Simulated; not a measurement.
## Cs2TiF6: optical spectrum from first principles

Aim: the dielectric function of Cs2TiF6, and the optical constants that follow from it.

Main program and level: unnamed code; DFT, LDA, plane-wave PAW, default files, scalar-relativistic, independent-particle optical response without local fields.

**1. Set-up**

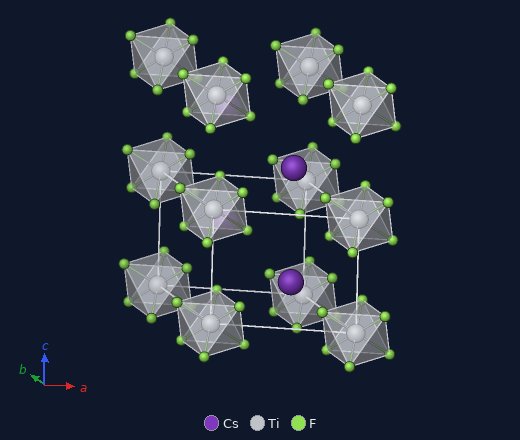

The starting structure, seen slightly off an axis (caesium purple, titanium light grey, fluorine green). 1×1×2 cells are drawn. Some periodic images of atoms are drawn too.

**2. Ground state and bands**

The self-consistent density comes first; it also tells whether there is a gap, which decides the occupations and the need for a Drude term.

This step: DFT, LDA, plane-wave PAW, default files, scalar-relativistic, ground state.

File input.yaml:

```yaml
crystal:
  lattice:
    - [6.213, 0.0, 0.0]
    - [-3.1065, 5.3806158337, 0.0]
    - [0.0, 0.0, 5.004]
  atoms:
    - { symbol: Cs, position: [0.3333333333, 0.6666666667, 0.6928] }
    - { symbol: Cs, position: [0.6666666667, 0.3333333333, 0.3072] }
    - { symbol: Ti, position: [0.0, 0.0, 0.0] }
    - { symbol: F, position: [0.856, 0.712, 0.7917] }
    - { symbol: F, position: [0.288, 0.144, 0.7917] }
    - { symbol: F, position: [0.856, 0.144, 0.7917] }
    - { symbol: F, position: [0.712, 0.856, 0.2083] }
    - { symbol: F, position: [0.144, 0.288, 0.2083] }
    - { symbol: F, position: [0.144, 0.856, 0.2083] }
kpoints:
  mp_grid: { grid: [5, 5, 5] }
  band_path:
    path:
      - [[0.0, 0.0, 0.0], [0.5, 0.0, 0.0], [0.33333333, 0.33333333, 0.0], [0.0, 0.0, 0.0], [0.0, 0.0, 0.5], [0.5, 0.0, 0.5], [0.33333333, 0.33333333, 0.5], [0.0, 0.0, 0.5]]
      - [[0.5, 0.0, 0.5], [0.5, 0.0, 0.0]]
      - [[0.33333333, 0.33333333, 0.0], [0.33333333, 0.33333333, 0.5]]
    npoints: 5
scf:
  occupations: { method: fermi_dirac, width: 0.05 }
  n_extra_bands: 13
hamiltonian:
  xc: lda
  pseudopotentials: { kind: paw }
output:
  forces: true
  stress: true
  populations: true
  write_bands: true
```

Command:

```console
> dft run input.yaml --threads 4 --pin off --max-ram 8192MiB --backend cpu --events-out ev --progress --plain --runs-dir out
```

Numbers of over 12 decimals in the logs are rounded to 6 here.

Log:

```text
scf.n_extra_bands = 13 over 36 filled bands (N_el = 72.0): the run solves 49 bands
Engine: dft, x86_64-unknown-linux-gnu
Pseudopotentials: kind: paw
Pseudopotential: Cs, paw, valence charge 9, recommended cutoff 420 eV (normal), Cs.paw
Pseudopotential: Ti, paw, valence charge 12, recommended cutoff 420 eV (normal), Ti.paw
Pseudopotential: F, paw, valence charge 7, recommended cutoff 420 eV (normal), F.paw
Functional definition: SPW92
  exchange = slater_x
  correlation = pw_c
Crystal: 9 atoms, lattice volume = 167.283 Å³
Basis set: ecut = 420 eV, 3287 PW (Γ)
Bands: 49, of which v1, the nominal top of the filled ones, is band 36 counted from 1 (35 counted from 0)
Symmetry: 12 space group operations
Space group: P-3m1 (ITA 164), of the structure as read, at distance tolerance 5.5e-5 Å
k-points: 19 of 125
Non-local potential: Cs, projectors of the file, l = 0: 3, l = 1: 2, l = 2: 2, l = 3: 2
Non-local potential: Ti, projectors of the file, l = 0: 3, l = 1: 2, l = 2: 3, l = 3: 1
Non-local potential: F, projectors of the file, l = 0: 2, l = 1: 2, l = 2: 1
PAW form: soft (Blöchl's): semilocal exchange-correlation on the pseudo side does not see the compensation charge
PAW frozen core: Cs, regenerated for the run's functional, and the local potential with it (the file was generated under x = pbe(κ = 0.804, μ = 0.219515), c = pbe(β = 0.066725))
PAW frozen core: Ti, regenerated for the run's functional, and the local potential with it (the file was generated under x = pbe(κ = 0.804, μ = 0.219515), c = pbe(β = 0.066725))
PAW frozen core: F, regenerated for the run's functional, and the local potential with it (the file was generated under x = pbe(κ = 0.804, μ = 0.219515), c = pbe(β = 0.066725))
PAW one-centre angular grid: Cs, 194 points (default); XC on 64 Gauss nodes
PAW one-centre angular grid: Ti, 590 points (default); XC on 64 Gauss nodes
PAW one-centre angular grid: F, 110 points (default); XC on 64 Gauss nodes
Initial density: superposition of atomic densities (neutral atoms: chi_scale 0, normalization atom), corrected by the library's trained network
Initial wavefunctions: pseudopotential atomic-orbital guess
Functional: x = slater, c = lda
SCF iter   1: F=—  HF=-18235.689445 eV  |F-HF|=—  |Δ(HF+E_count)|=         —  Δρ=1.65e-2  dr2=3.47e-1  ethr=1.77e-3  ⟨swp⟩=6.0  Hψ=4148  notcnv=0  defer=23
preconditioner: auto → Resta (q_TF=auto, 2.371 Å⁻¹)  ε∞=3.5  [insulator: Δε(μ)=4.871 eV  Ē_g=14.479 eV  σ=0.050 eV  W_gap=1.00  n_scr=32 (ndim 8)  ℏωp=23.0 eV  f_vac=0.090  D(μ)=0.00/eV (n_scr^D=0)  ε∞_Penn≈3.5]
SCF iter   2: F=—  HF=-18235.617763 eV  |F-HF|=—  |Δ(HF+E_count)|=   7.17e-2  Δρ=7.67e-3  dr2=7.40e-2  ethr=4.81e-4  ⟨swp⟩=2.3  Hψ=1728  notcnv=0  defer=145
SCF iter   3: F=—  HF=-18235.602454 eV  |F-HF|=—  |Δ(HF+E_count)|=   1.53e-2  Δρ=2.08e-3  dr2=5.62e-3  ethr=1.03e-4  ⟨swp⟩=2.0  Hψ=1226  notcnv=0  defer=145
SCF iter   4: F=—  HF=-18235.601283 eV  |F-HF|=—  |Δ(HF+E_count)|=   1.17e-3  Δρ=7.29e-4  dr2=6.08e-4  ethr=7.80e-6  ⟨swp⟩=2.5  Hψ=1462  notcnv=0  defer=145
SCF iter   5: F=—  HF=-18235.601237 eV  |F-HF|=—  |Δ(HF+E_count)|=   4.58e-5  Δρ=8.32e-5  dr2=1.20e-5  ethr=8.44e-7  ⟨swp⟩=2.0  Hψ=1108  notcnv=0  defer=145
SCF iter   6: F=—  HF=-18235.601349 eV  |F-HF|=—  |Δ(HF+E_count)|=   1.12e-4  Δρ=1.95e-5  dr2=5.13e-7  ethr=1.67e-8  ⟨swp⟩=3.0  Hψ=1425  notcnv=0  defer=145
SCF iter   7: F=-18235.601349 eV  HF=-18235.601349 eV  |F-HF|=1.13e-8  |Δ(HF+E_count)|=   4.50e-8  Δρ=3.48e-6  dr2=2.12e-8  ethr=1.39e-10  ⟨swp⟩=10.5  Hψ=4265  notcnv=0
SCF 1 converged in 7 iterations: F = -18235.601349 eV  dr2 = 2.12e-8
  greatest PAW one-centre occupation: 0.999 electrons in one spin orbital (limit 2), on the Ti atom at site 2 (counted from 0), in its partial waves of l = 0
NSCF: frozen V_eff on 48 k-points
SCF converged after 7 iterations
Free energy (F): -18235.601349 eV
Harris-Foulkes:  -18235.601349 eV  (|F-HF|=1.13e-8)
Internal energy: -18235.601349 eV  (E = F + TS)
E sigma→0 (E₀):  -18235.601349 eV
Fermi energy:    3.919863 eV
--- Per-component energies (eV) ---
  E_band       = -583.449395
  E_kinetic    = 1785.954625
  E_local      = -6507.066154  (includes V_loc(G=0)·N_el)
  E_nonlocal   = 523.888786
  E_hartree    = 2604.757947
  E_xc         = -911.528504
  E_vxc        = -982.334293  (∫ρ·V_xc dr)
  E_paw        = -11925.360681  (= ΣΔE_a)
  E_vpaw       = -613.423922  (= ΣTr[D̂ρ^β])
  E_aug_tail   = 0.012068  (compensation charges beyond the density's cutoff)
  E_ewald      = -3807.806009
  E_core_change = 1.546573  (= ΣΔE_core)
  E_smearing   = -0.000000  (= −TS)
  E_closure    = -0.000000  (closes the sum)
  Σ components = -18235.601349   (vs F -18235.601349, Δ=0.00e0)
--- Forces (eV/Å), atoms counted from 1 ---
  atom   1  Cs     0.00000000     0.00000000     0.05270845
  atom   2  Cs    -0.00000000    -0.00000000    -0.05270845
  atom   3  Ti     0.00000000     0.00000000     0.00000000
  atom   4  F     -0.00000000     0.02644828    -0.00882782
  atom   5  F     -0.02290489    -0.01322414    -0.00882782
  atom   6  F      0.02290489    -0.01322414    -0.00882782
  atom   7  F      0.02290489     0.01322414     0.00882782
  atom   8  F      0.00000000    -0.02644828     0.00882782
  atom   9  F     -0.02290489     0.01322414     0.00882782
  max |Σ_I F_I| component: 1.73e-17 eV/Å
--- Stress (GPa, compression-positive) ---
       -3.054778       0.000000      -0.000000
        0.000000      -3.054778      -0.000000
       -0.000000      -0.000000      -2.398154
  P = ⅓ Tr σ = -2.8359 GPa (-28.359 kbar)
--- Band table (eV; the first three rows and the last of 19) ---
  k-point 0: bands = [... 32 lower, 1.2019, 1.2935, 1.3712, 1.3712, 6.4839, 6.5526, 6.5526, 8.8695, ... 9 higher]
  k-point 1: bands = [... 32 lower, 1.0446, 1.2661, 1.3661, 1.3661, 6.5046, 6.5451, 6.5451, 9.3050, ... 9 higher]
  k-point 2: bands = [... 32 lower, 1.0172, 1.2165, 1.3366, 1.3366, 6.5334, 6.5334, 6.5369, 9.1461, ... 9 higher]
  k-point 18: bands = [... 32 lower, 0.9417, 1.2063, 1.2614, 1.3066, 6.5122, 6.5586, 6.5897, 9.1576, ... 9 higher]
--- Löwdin populations: 9 sites ---
  site symbol       q [e]
     0     Cs      8.1385
     1     Cs      8.1385
     2     Ti     10.4949
     3      F      7.4963
     4      F      7.4963
     5      F      7.4963
     6      F      7.4963
     7      F      7.4963
     8      F      7.4963
  spilling = 0.003472 (of n_electrons = 72.000000)
```

The job ended after 10 s (4 threads of Intel Xeon at 2.50GHz (Skylake/Cascade Lake), shared host; peak memory 0.65 GiB).

Numbers from this step:

```
free energy                  : -18235.6013 eV
Fermi energy                 : 3.920 eV
gap by band count            : 5.113 eV
electrons                    : 72
symmetry operations          : 12
pressure                     : -2.836 GPa
gap on the k-mesh            : 5.113 eV
volume                       : 167.3 Å³
gap on the path              : 5.113 eV
least direct gap on the path : 5.113 eV
```

There is a gap, 5.11 eV on the path, so no carriers' term is needed. The cell is left with a pressure of -2.8 GPa and forces up to 0.05 eV/Å, as it stands unrelaxed at this level.

Electronic bands along the path, in eV, zero at the Fermi level; v1 is the highest filled band, c1 the lowest empty one:

```tsv
point	v4	v3	v2	v1	c1	c2	c3	c4
Γ	-2.72	-2.63	-2.55	-2.55	2.56	2.63	2.63	4.95
M	-2.81	-2.68	-2.67	-2.61	2.57	2.65	2.69	5.00
K	-2.83	-2.68	-2.65	-2.65	2.60	2.66	2.66	5.14
Γ	-2.72	-2.63	-2.55	-2.55	2.56	2.63	2.63	4.95
A	-2.90	-2.71	-2.59	-2.59	2.61	2.61	2.62	5.19
L	-2.92	-2.74	-2.68	-2.59	2.56	2.65	2.68	5.21
H	-2.99	-2.71	-2.65	-2.65	2.61	2.61	2.68	5.29
A	-2.90	-2.71	-2.59	-2.59	2.61	2.61	2.62	5.19
jump to L	-2.92	-2.74	-2.68	-2.59	2.56	2.65	2.68	5.21
M	-2.81	-2.68	-2.67	-2.61	2.57	2.65	2.69	5.00
jump to K	-2.83	-2.68	-2.65	-2.65	2.60	2.66	2.66	5.14
H	-2.99	-2.71	-2.65	-2.65	2.61	2.61	2.68	5.29
```

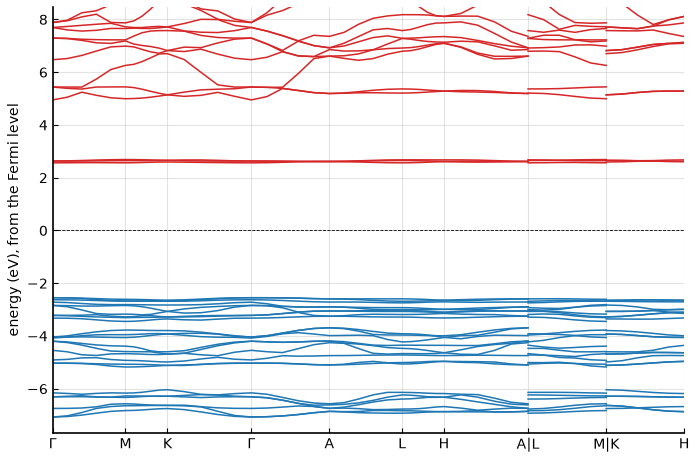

Electronic bands along the path; lines of filled and empty bands in two colours.

**3. Spectrum**

The spectrum is a sum over vertical transitions between filled and empty bands at the fixed density, so many empty bands are needed.

This step: DFT, LDA, plane-wave PAW, default files, scalar-relativistic, independent-particle optical response without local fields.

input.yaml, the sections that differ from step 2:

```yaml
kpoints:
  mp_grid: { grid: [5, 5, 5] }
scf:
  occupations: { method: fixed }
output:
  optics:
    e_range: [0, 14]
    de: 0.05
    sigma: 0.1
    nscf_kmesh: { grid: [6, 6, 5] }
    bands: { spectra_wanted_up_to: 14 }
# crystal, hamiltonian: as in step 2
```

Log:

```text
[...]
Crystal: 9 atoms, lattice volume = 167.283 Å³
Basis set: ecut = 420 eV, 3287 PW (Γ)
Bands: 45, of which v1, the nominal top of the filled ones, is band 36 counted from 1 (35 counted from 0)
Symmetry: 12 space group operations
[...]
k-points: 19 of 125
[...]
SCF iter   1: F=—  HF=-18235.689487 eV  |F-HF|=—  |Δ(HF+E_count)|=         —  Δρ=1.65e-2  dr2=3.49e-1  ethr=1.77e-3  ⟨swp⟩=4.0  Hψ=3154  notcnv=0  defer=114
[...]
SCF iter  10: F=-18235.601349 eV  HF=-18235.601349 eV  |F-HF|=3.64e-12  |Δ(HF+E_count)|=  7.28e-12  Δρ=2.17e-8  dr2=1.42e-12  ethr=1.00e-12  ⟨swp⟩=10.6  Hψ=3492  notcnv=0
SCF 1 converged in 10 iterations: F = -18235.601349 eV  dr2 = 1.42e-12
[...]
NSCF: frozen V_eff on 27 k-points
[...]
output.optics: what the bands over the 80 summed would add to eps1, eps2 and the energy-loss function is held between a lower and an upper bound (10 Lanczos steps). eps1, eps2 and their loss function (loss_summed_bands) are given on every row as the summed bands alone make them. Along an axis, on a row where the two bounds hold the loss function to about 1 % of the greater of itself and 0.5 % of |1/eps|, its cell (loss_completed) is given, with the completed eps1 and eps2 that it is formed of (a cell that is left empty reads nan in the table and null in the record). The two bounds hold it so along every axis on all 281 rows up to 14.000 eV. [rest of the remark cut]
SCF converged after 10 iterations
Free energy (F): -18235.601349 eV
[...]
Internal energy: -18235.601349 eV  (E = F + TS)
E sigma→0 (E₀):  -18235.601349 eV
Fermi energy:    1.371127 eV
[...]
--- Band table (eV; the first three rows and the last of 19) ---
  k-point 0: bands = [... 32 lower, 1.2019, 1.2934, 1.3711, 1.3711, 6.4839, 6.5525, 6.5525, 8.8694, ... 5 higher]
  k-point 1: bands = [... 32 lower, 1.0446, 1.2661, 1.3661, 1.3661, 6.5046, 6.5451, 6.5451, 9.3050, ... 5 higher]
  k-point 2: bands = [... 32 lower, 1.0171, 1.2164, 1.3365, 1.3365, 6.5334, 6.5334, 6.5369, 9.1461, ... 5 higher]
  k-point 18: bands = [... 32 lower, 0.9417, 1.2063, 1.2614, 1.3065, 6.5122, 6.5586, 6.5897, 9.1576, ... 5 higher]
```

It took 2.5 min on 4 threads; peak memory 1.8 GiB; 9.7 min of CPU time.

Numbers from this step:

```
electronic dielectric constant ε∞, mean over x, y and z (by symmetry where fewer were run) : 2.812
absorption onset, first axis (α over 10⁴ cm⁻¹, or the direct gap if that lies higher)      : 5.140 eV
main peak of Im epsilon, first axis                                                        : 5.745 eV
centre of weight of the strongest loss peak in the window                                  : 6.15 eV
least direct gap on the mesh                                                               : 5.113 eV
bands summed                                                                               : 80
spectra valid up to                                                                        : 20.63 eV
program's estimate of the k-sum error in Im epsilon                                        : 0.18 %
electrons in the f-sum                                                                     : 31.99
```

The Im ε has structure finer than the step of the table below, so its rows give means over 1 eV, whole bins alone (the curve runs from 0 to 14 eV). Peaks (eV: height): E ∥ x or y 5.8: 6.01, 6.6: 1.51, 8.3: 5.45, 9.2: 4.53, 11.4: 2.30, 13.8: 5.07; E ∥ z 5.6: 6.08, 6.5: 1.02, 8.3: 6.60, 9.3: 4.68, 13.6: 5.70.

The Im ε by photon energy; means over each step:

```tsv
photon energy (eV)	E ∥ x or y	E ∥ z
4	0	0
5	0.191	0.549
6	2.80	2.10
7	0.367	0.217
8	1.87	1.86
9	2.72	2.58
10	1.59	1.28
11	1.82	1.38
12	1.71	1.83
13	2.80	2.72
```

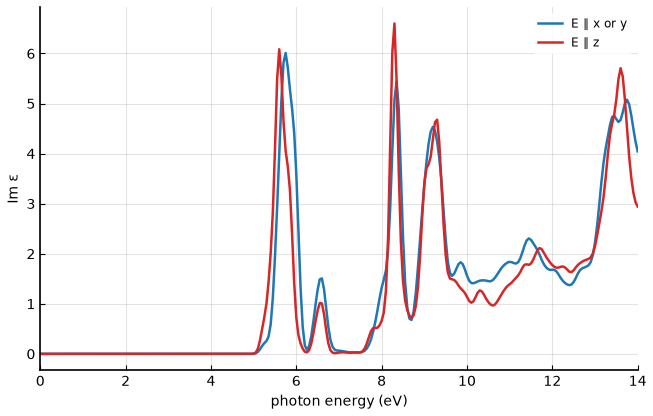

Im ε, plotted against photon energy.

The Re ε by photon energy:

```tsv
photon energy (eV)	E ∥ x or y	E ∥ z
0	2.84	2.76
1	2.86	2.78
2	2.93	2.84
3	3.07	2.98
4	3.35	3.26
5	4.28	4.35
6	-0.359	0.221
7	2.50	2.73
8	5.03	5.11
9	4.40	4.35
10	1.60	1.61
11	2.34	2.67
12	2.00	2.26
13	3.89	3.56
14	-0.0318	0.543
```

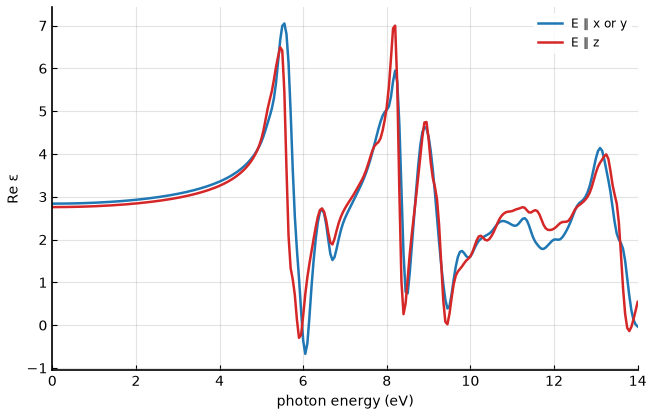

Re ε, plotted against photon energy.

(Part 1 of 2 ends here.)

[Logs are printed without paths, hosts, clocks, repeated set-up lines and the standing remarks that a program may print on its own settings, such as how far it seeks lower states.]

[Hosts, paths, dates, database ids (printed as entryN), source tags and the programs' standing remarks are cut or masked in the printed files.]
